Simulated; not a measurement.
# Cost against accuracy in the optics of BeH2O2 (model structure), part 2 of 2

Settings are changed, step by step, from a base run on BeH2O2 (model structure). The structure is a model built here, which may or may not match a known phase.

DFT, PBE, plane-wave PAW, default files, scalar-relativistic, independent-particle optical response without local fields.

So far. Step 4 (Spin-orbit coupling): The static polarisability stays at 0.774 Å, the least direct gap goes from 2.53 to 2.51 eV and the onset hardly moves (2.526 to 2.522 eV), at 5.3 times the base run's time. Step 5 (Biaxial strain, x +6.0 %, y +6.0 %): The static polarisability goes from 0.774 to 0.768 Å, the least direct gap goes from 2.53 to 3.06 eV and the onset goes from 2.53 to 3.06 eV, at about the same cost.

## (7) Functional PBEsol

The cell stays as it is, so only the potential changes with the functional.

This step: DFT, PBEsol, plane-wave PAW, default files, scalar-relativistic, independent-particle optical response without local fields.

Input file input.yaml:

```yaml
crystal:
  lattice:
    - [2.7658638927, -0.005215965, 0.0]
    - [1.387588221, 2.3926197375, 0.0]
    - [0.0, 0.0, 18.76]
  atoms:
    - { symbol: O, position: [-0.0369737388, 0.028441555, 0.5489856516] }
    - { symbol: O, position: [0.629712657, 0.6951279508, 0.4510143484] }
    - { symbol: Be, position: [0.2964858057, 0.3616684063, 0.5] }
    - { symbol: H, position: [0.9628686688, 0.0285520747, 0.6003413084] }
    - { symbol: H, position: [0.6296021373, 0.6952855432, 0.3996586916] }
kpoints:
  mp_grid: { grid: [11, 11, 1] }
scf:
  occupations: { method: fixed }
hamiltonian:
  xc: pbesol
  pseudopotentials: { kind: paw }
output:
  optics:
    e_range: [0, 12]
    de: 0.05
    sigma: 0.1
    nscf_kmesh: { grid: [16, 16, 1] }
    bands: { spectra_wanted_up_to: 12 }
```

The run is started by

```sh
$ dft run input.yaml --threads 4 --pin off --max-ram 8192MiB --backend cpu --events-out ev --progress --plain --runs-dir out
```

Numbers of over 12 decimals in the logs are rounded to 6 here.

Output:

```text
[...]
Crystal: 5 atoms, lattice volume = 124.283 Å³
Basis set: ecut = 420 eV, 2439 PW (Γ)
Bands: 13, of which v1, the nominal top of the filled ones, is band 8 counted from 1 (7 counted from 0)
[...]
k-points: 36 of 121 (time reversal used)
[...]
SCF 1 converged in 9 iterations: F = -1245.710115 eV  dr2 = 4.53e-13
[...]
SCF converged after 9 iterations
Free energy (F): -1245.710115 eV
[...]
Fermi energy:    -1.745150 eV
[...]
(head of the table of spectra)
# eps_inf(xx yy zz) = 1.529926 1.529908 1.617438
# eps_inf_bands = all
# eps_inf_summed_bands(xx yy zz) = 1.470542 1.470524 1.563664
# eps_inf_completed(xx yy zz) = 1.529926 1.529908 1.617438
# k_sum = mesh_cells
# eps2_relative_error = 0.0016
# eps_inf_relative_error = 0.0058
# f_sum_n_eff(xx yy zz) = 7.156800 7.156742 8.572059 of n_electrons = 16.000000
# f_sum_n_eff_momentum_only(xx yy zz) = 7.750492 7.751910 9.258859
# n_bands = 28
# n_bands_set_by = photon_energy
# valid_up_to_ev = 16.304353
# evaluated_top_ev = 42.400000
# all_electron_strengths = true
# band_completion = completed
# lanczos_steps = 9
# wanted_up_to_ev = 12.000000
# change_inside_cells = 0.0006 (estimated)
```

Wall time 9.7 s (4 threads of Intel Xeon Platinum 8488C (Sapphire Rapids), shared host); peak memory 0.84 GiB.

Read-outs, printed or worked out from the files:

```
static polarisability along x                         : 0.7911 Å
onset (0.5 % absorbance, or the direct gap if higher) : 2.583 eV
strongest absorbance peak                             : 11.31 eV
peak absorbance                                       : 7.125 %
least direct gap on the mesh                          : 2.583 eV
bands summed                                          : 28
spectra valid up to                                   : 16.30 eV
program's estimate of the k-sum error in Im epsilon   : 0.16 %
electrons in the f-sum                                : 7.157
```

The runs together. Table of absorbance of the free sheet by photon energy; read off at these points:

```csv
photon energy (eV),base run (%),functional PBEsol (%)
2.0,0,0
3.0,0.535,0.561
4.0,0.491,0.529
5.0,0.407,0.441
6.0,0.771,0.813
7.0,0.703,0.744
8.0,1.17,1.29
9.0,1.70,1.95
10.0,4.05,4.15
11.0,4.49,4.68
11.3,6.69,7.12
11.4,6.74,6.80
12.0,6.74,6.60
```

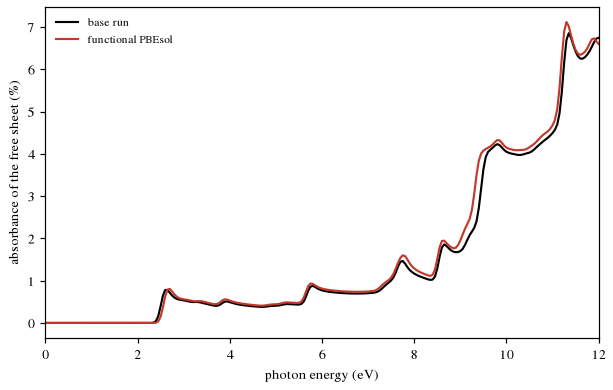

Absorbance of the free sheet, plotted against photon energy.

The static polarisability goes from 0.774 to 0.791 Å, the least direct gap goes from 2.53 to 2.58 eV and the onset goes from 2.53 to 2.58 eV, at about the same cost.

## (8) Uniaxial strain, x +6.0 %

This step: DFT, PBE, plane-wave PAW, default files, scalar-relativistic, independent-particle optical response without local fields.

input.yaml, as its differences from that of step 7:

```diff
@@ -2,4 +2,4 @@
   lattice:
-    - [2.7658638927, -0.005215965, 0.0]
-    - [1.387588221, 2.3926197375, 0.0]
+    - [2.9318157262, -0.005215965, 0.0]
+    - [1.4708435142, 2.3926197375, 0.0]
     - [0.0, 0.0, 18.76]
@@ -16,3 +16,3 @@
 hamiltonian:
-  xc: pbesol
+  xc: pbe
   pseudopotentials: { kind: paw }
@@ -23,3 +23,3 @@
     sigma: 0.1
-    nscf_kmesh: { grid: [16, 16, 1] }
+    nscf_kmesh: { grid: [14, 16, 1] }
     bands: { spectra_wanted_up_to: 12 }
```

Output:

```text
[...]
Crystal: 5 atoms, lattice volume = 131.740 Å³
Basis set: ecut = 420 eV, 2579 PW (Γ)
Bands: 13, of which v1, the nominal top of the filled ones, is band 8 counted from 1 (7 counted from 0)
[...]
k-points: 61 of 121 (time reversal used)
[...]
SCF 1 converged in 10 iterations: F = -1261.542849 eV  dr2 = 1.00e-12
[...]
SCF converged after 10 iterations
Free energy (F): -1261.542849 eV
[...]
Fermi energy:    -2.068582 eV
[...]
(head of the table of spectra)
# eps_inf(xx yy zz) = 1.523680 1.507155 1.582913
# eps_inf_bands = all
# eps_inf_summed_bands(xx yy zz) = 1.466518 1.448721 1.529953
# eps_inf_completed(xx yy zz) = 1.523680 1.507155 1.582913
# k_sum = mesh_cells
# eps2_relative_error = 0.0021
# eps_inf_relative_error = 0.0059
# f_sum_n_eff(xx yy zz) = 6.971062 6.982540 8.412155 of n_electrons = 16.000000
# f_sum_n_eff_momentum_only(xx yy zz) = 7.614314 7.584159 9.114435
# n_bands = 29
# n_bands_set_by = photon_energy
# valid_up_to_ev = 16.499350
# evaluated_top_ev = 43.800000
# all_electron_strengths = true
# band_completion = completed
# lanczos_steps = 9
# wanted_up_to_ev = 12.000000
# change_inside_cells = 0.0007 (estimated)
```

Wall time 16 s (4 threads); peak memory 1 GiB.

Numbers from this step:

| Quantity | Value |
| --- | --- |
| static polarisability along x | 0.7818 Å |
| onset (0.5 % absorbance, or the direct gap if higher) | 2.858 eV |
| least direct gap on the mesh | 2.726 eV |
| bands summed | 29 |
| spectra valid up to | 16.50 eV |
| program's estimate of the k-sum error in Im epsilon | 0.21 % |
| electrons in the f-sum | 6.971 |

The atoms keep their fractional positions in the strained cell; they aren't relaxed.

The static polarisability goes from 0.774 to 0.782 Å, the least direct gap goes from 2.53 to 2.73 eV and the onset goes from 2.53 to 2.86 eV, at 1.5 times the base run's time.

## (9) The ladder

Missteps, static runs and runs along another axis are left out of this table.

Times are for 4 threads of Intel Xeon Platinum 8488C (Sapphire Rapids), shared host. Results by setting:

```csv
no.,run,least direct gap on the mesh (eV),"onset (0.5 % absorbance, or the direct gap if higher) (eV)",static polarisability along x (Å),time,memory (GiB)
1,spectrum,2.526,2.526,0.7737,10 s,0.84
2,spin-orbit coupling,2.514,2.522,0.7737,55 s,1.7
3,"biaxial strain, x +6.0 %, y +6.0 %",3.063,3.063,0.7678,9.5 s,0.83
4,functional PBEsol,2.583,2.583,0.7911,9.7 s,0.84
5,"uniaxial strain, x +6.0 %",2.726,2.858,0.7818,16 s,1.0
```

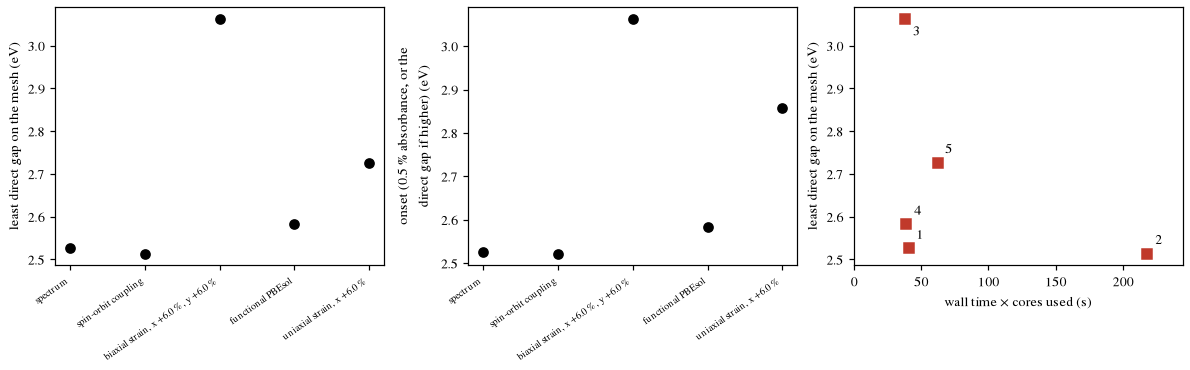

The series as plots; the last panel sets the first result against cost, with the runs numbered as in the table.

## (10) Summary of results

| Item | Value |
| --- | --- |
| static polarisability along x | 0.774 Å |
| onset (0.5 % absorbance, or the direct gap if higher) | 2.53 eV |
| strongest absorbance peak | 11.4 eV |
| peak absorbance | 6.85 % |

What this shows: The static polarisability, missteps apart, moves most in “functional PBEsol” (+2 %) and “uniaxial strain, x +6.0 %” (+1 %). It changes by under 1 % in “biaxial strain, x +6.0 %, y +6.0 %” and “spin-orbit coupling”. In the base run the highest peak of the absorbance is 6.9 % of normally incident light, at 11.35 eV (E ∥ x, up to 12 eV). Across the runs of step 9 the least direct gap on the mesh runs from 2.51 eV (spin-orbit coupling) to 3.06 eV (biaxial strain, x +6.0 %, y +6.0 %), while the wall time spans a factor of 5.7. Excitons and phonon-assisted transitions are missing, and so are local fields; PBE gaps are as a rule too small, which pulls the onset down and the polarisability up. In the base run ε includes the program's bounded estimate of what the bands above those summed add. In the base run the cell is 18.8 Å high, and the in-plane polarisability is (ε − 1) times that height over 4π; a run in another cell uses its own height.

[Logs are printed without paths, hosts, clocks, repeated set-up lines and the standing remarks that a program may print on its own settings, such as how far it seeks lower states.]

[Hosts, paths, dates, database ids (printed as entryN), source tags and the programs' standing remarks are cut or masked in the printed files.]
